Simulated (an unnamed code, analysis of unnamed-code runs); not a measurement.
# Mg2NCl (R-3m), Mg_i by the interstitialcy path: barriers by charge state

One jump of Mg in Mg2NCl (R-3m) at several charges. The case: Mg_i by the interstitialcy path.

Calculated with analysis of the unnamed code runs 0.2.0; migration barriers of one hop by charge state from climbing-image bands, PBEsol; no image-charge correction, which largely cancels along a path.

## 1. The starting structure

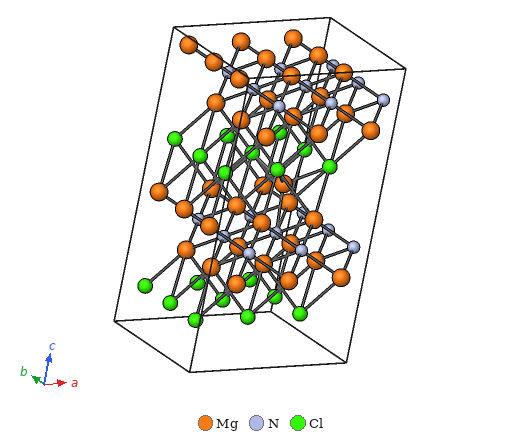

The starting structure, seen from a free direction (magnesium orange, nitrogen light blue, chlorine green).

The cell holds 73 atoms: 37 Mg, 18 N and 18 Cl. Its edges and angles: a = 9.861 Å, b = 9.861 Å, c = 12.456 Å, α = 74.7°, β = 74.7°, γ = 60.0°. It derives from Mg2NCl (space group R-3m). Nearest the centre at fractional (0.360, 0.527, 0.880): Mg13 at 1.09 Å, Mg73 at 1.09 Å, N39 at 1.81 Å, Cl36 at 2.17 Å, Cl44 at 2.17 Å, Mg29 at 2.57 Å, Mg37 at 2.57 Å, N15 at 2.95 Å.

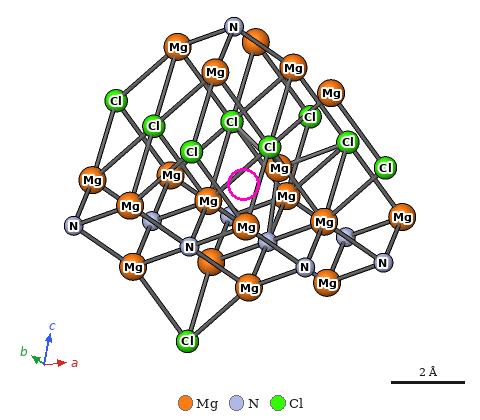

The atoms within 5 Å of the centre. A ring marks the middle of the ideal hop wherever no atom is near it.

As a file:

```xyz
73
Lattice="-4.9305 8.5399 0.0000 -9.8610 0.0000 0.0000 -3.2870 1.8977 11.8639" Properties=species:S:1:pos:R:3 pbc="T T T"
Mg   -4.9305    2.8466    3.9720
Mg   -1.6435    0.9489    1.9599
N    -3.2870    1.8977    2.9660
Cl    0.0000    0.0000    0.0000
Mg   -6.5740    3.7955    9.9040
Mg   -3.2870    1.8977    7.8919
N    -4.9305    2.8466    8.8979
Cl   -1.6435    0.9489    5.9320
Mg   -8.2175    2.8466    3.9720
Mg   -4.9305    0.9489    1.9599
N    -6.5740    1.8977    2.9660
Cl   -3.2870    0.0000    0.0000
Mg   -9.8610    3.7955    9.9040
Mg   -6.5740    1.8977    7.8919
N    -8.2175    2.8466    8.8979
Cl   -4.9305    0.9489    5.9320
Mg  -11.5045    2.8466    3.9720
Mg   -8.2175    0.9489    1.9599
N    -9.8610    1.8977    2.9660
Cl   -6.5740    0.0000    0.0000
Mg  -13.1480    3.7955    9.9040
Mg   -9.8610    1.8977    7.8919
N   -11.5045    2.8466    8.8979
Cl   -8.2175    0.9489    5.9320
Mg   -6.5740    5.6932    3.9720
Mg   -3.2870    3.7955    1.9599
N    -4.9305    4.7444    2.9660
Cl   -1.6435    2.8466    0.0000
Mg   -8.2175    6.6421    9.9040
Mg   -4.9305    4.7444    7.8919
N    -6.5740    5.6932    8.8979
Cl   -3.2870    3.7955    5.9320
Mg   -9.8610    5.6932    3.9720
Mg   -6.5740    3.7955    1.9599
N    -8.2175    4.7444    2.9660
Cl   -4.9305    2.8466    0.0000
Mg  -11.5045    6.6421    9.9040
Mg   -8.2175    4.7444    7.8919
N    -9.8610    5.6932    8.8979
Cl   -6.5740    3.7955    5.9320
Mg  -13.1480    5.6932    3.9720
Mg   -9.8610    3.7955    1.9599
N   -11.5045    4.7444    2.9660
Cl   -8.2175    2.8466    0.0000
Mg  -14.7915    6.6421    9.9040
Mg  -11.5045    4.7444    7.8919
N   -13.1480    5.6932    8.8979
Cl   -9.8610    3.7955    5.9320
Mg   -8.2175    8.5399    3.9720
Mg   -4.9305    6.6421    1.9599
N    -6.5740    7.5910    2.9660
Cl   -3.2870    5.6932    0.0000
Mg   -9.8610    9.4887    9.9040
Mg   -6.5740    7.5910    7.8919
N    -8.2175    8.5399    8.8979
Cl   -4.9305    6.6421    5.9320
Mg  -11.5045    8.5399    3.9720
Mg   -8.2175    6.6421    1.9599
N    -9.8610    7.5910    2.9660
Cl   -6.5740    5.6932    0.0000
Mg  -13.1480    9.4887    9.9040
Mg   -9.8610    7.5910    7.8919
N   -11.5045    8.5399    8.8979
Cl   -8.2175    6.6421    5.9320
Mg  -14.7915    8.5399    3.9720
Mg  -11.5045    6.6421    1.9599
N   -13.1480    7.5910    2.9660
Cl   -9.8610    5.6932    0.0000
Mg  -16.4350    9.4887    9.9040
Mg  -13.1480    7.5910    7.8919
N   -14.7915    8.5399    8.8979
Cl  -11.5045    6.6421    5.9320
Mg   -9.8610    5.6932   10.9862
```

The cell's shortest repeat is 9.9 Å.

## 2. The bands

Climbing-image bands with the unnamed code at one point at (¼, ¼, ¼), on 1 × NVIDIA GB200 with 32 threads of Arm Neoverse V2, shared host:

```tsv
charge	moment (μB)	images	iterations	energies along the band (eV)	time
+2	0	5	10	0.00, 0.13, 0.47, 0.82, 0.98, 0.85, 0.74	17 s
0	0	5	18	0.00, 0.01, 0.00, 0.26, 0.87, 1.11, 1.09	27 s
```

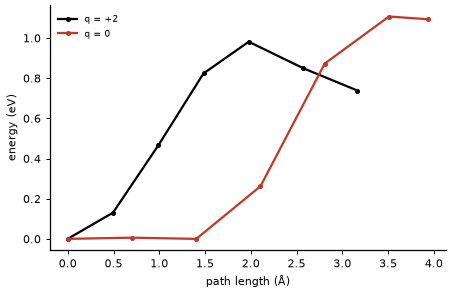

Energy along the path, by charge.

## 3. Barriers and rates

Arrhenius rates with an assumed prefactor of 1e13 per second. Table of hop rate by temperature:

```tsv
temperature (K)	charge +2 (1/s)	charge +0 (1/s)
200	1.9e-12	1.3e-15
300	3.2e-4	2.5e-6
400	4.30	0.112
600	56985	5011
800	6.6e6	1.1e6
1000	1.1e8	2.6e7
```

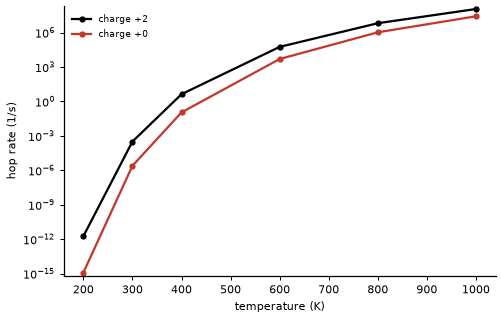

Hop rate, plotted against temperature.

## 4. Summary of results

| Property | Result |
| --- | --- |
| barrier at charge plus 2 | 0.98 eV |
| barrier at charge 0 | 1.11 eV |

What this shows: The barrier is lowest at charge +2 (0.98 eV) and highest at 0 (1.11 eV). No image-charge correction is applied. The order of the top as a saddle was not checked for all atoms, so a bent path could be lower. What this leaves open: one k-point off the zone centre stands for the whole zone.

[Logs are printed without paths, hosts, clocks, repeated set-up lines and the standing remarks that a program may print on its own settings, such as how far it seeks lower states.]

[Hosts, paths, dates, database ids (printed as entryN), source tags and the programs' standing remarks are cut or masked in the printed files.]
